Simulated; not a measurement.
# Infrared spectrum of CsI from first principles

CsI in the cubic space group Pm3̄m; a = 4.402 Å. Zone-centre modes computed with LDA by linear response (a plane-wave cutoff of 420 eV and 6 × 6 × 6 k-points), at the computed lattice constants. Each line is drawn with a width of 4 cm⁻¹, chosen for the plot; the lines are those of transverse modes, and the longitudinal ones of polar modes lie higher.

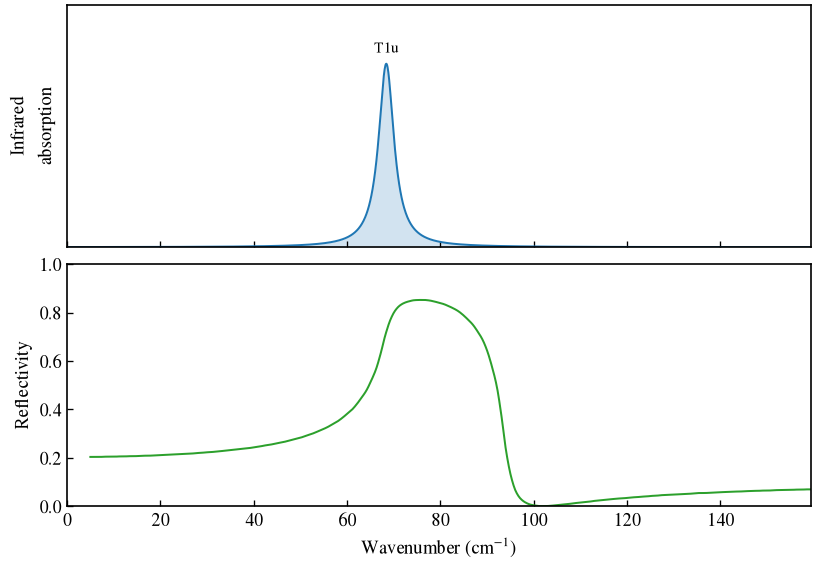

With two atoms in the primitive cell there are 3 optical modes. The two transverse ones lie at 68.4 cm⁻¹; the longitudinal one is lifted by its electric field. The vibrations raise the dielectric constant from 3.71 (electrons alone) to 6.99. By the Lyddane–Sachs–Teller relation the longitudinal partner of the single infrared mode then lies at 94 cm⁻¹. More than 80 % of the light is reflected from about 70 to 85 cm⁻¹: the reststrahlen band. The reflectivity treats each mode as an oscillator whose damping is assumed to be 2 % of its frequency.

Cost of the run (DFPT phonons, LDA, CsI, 2 atoms, k-mesh 6×6×6, cutoff 420 eV): 9 s of wall time on 4 threads of Intel Xeon at 2.60GHz (Ice Lake), shared host.
